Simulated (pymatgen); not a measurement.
# Two forms of MgO₂ told apart by their powder lines

MgO₂ is shown here in two structures: trigonal R3̄m with a = 3.210 Å and c = 10.482 Å, and cubic Pa3̄ with a = 4.829 Å; both cells were computed by DFT. Both patterns are computed, not measured: kinematic X-ray intensities for Cu Kα₁ radiation (1.5406 Å) from 0° to 110°, with the atoms at rest and neutral spherical atoms. Lines under 0.5 % of the strongest are left out.

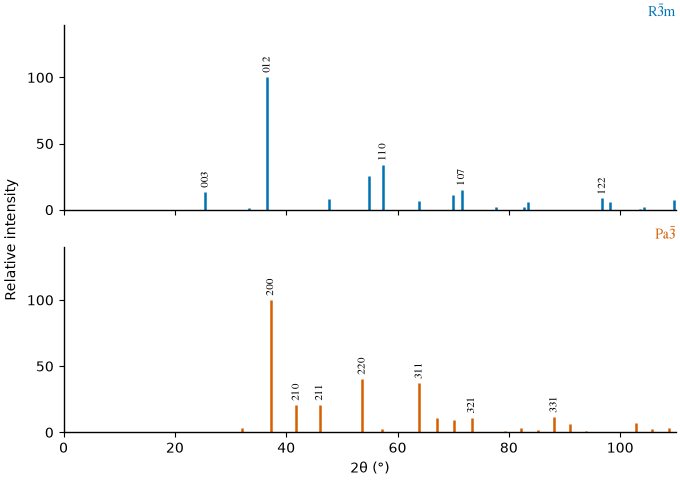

A line at 36.56° (100 %) points to R3̄m: Pa3̄ has none within 0.6° of it. A line at 37.21° (100 %) points to Pa3̄: R3̄m has none within 0.6° of it. The R3̄m form takes 10.4 Å³ an atom, the Pa3̄ form 9.4 Å³. The simulation doesn't tell which of the two is stable.

Wall times of the underlying runs (pymatgen, X-ray powder pattern, MgO2): 2 runs, 1.5 s each, on 1 thread of Arm Neoverse V1, shared host.
